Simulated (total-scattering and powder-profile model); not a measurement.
# EuCd₂As₂ on a powder diffractometer, simulated

EuCd₂As₂ (space group P3̄m1, No. 164); a = 4.470 Å and c = 7.278 Å (computed by DFT). The scan is simulated, not measured: kinematic lines for Mo Kα₁ and Kα₂ radiation, an instrument's peak width, crystallites of 200 nm, a background and counting noise; each point is the mean of two steps.

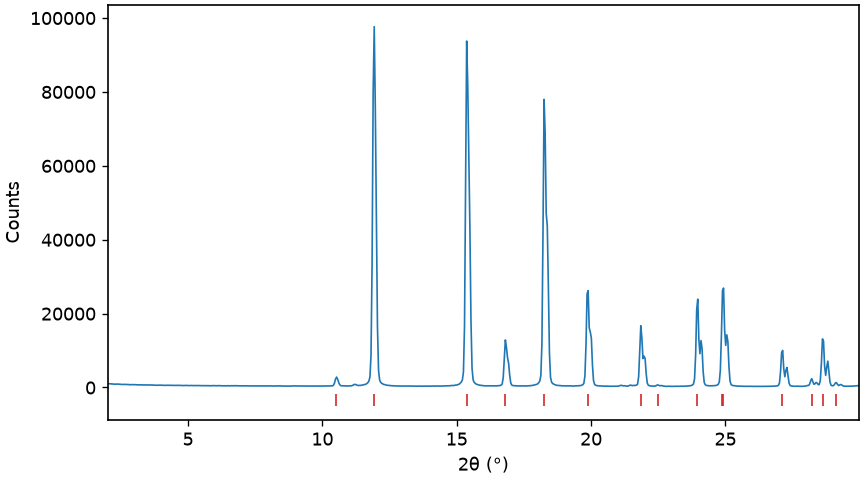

The ticks mark the lines that reach 0.4 % of the strongest. Of the 11 that reach 3 % of the strongest, ten form maxima of their own and one merges with a neighbour. The highest peak, at 11.92°, is (101) with d = 3.418 Å. Kα₂ sets a second peak of half the height beside each line, 0.18° higher for (211) at 28.6°, where the two part.
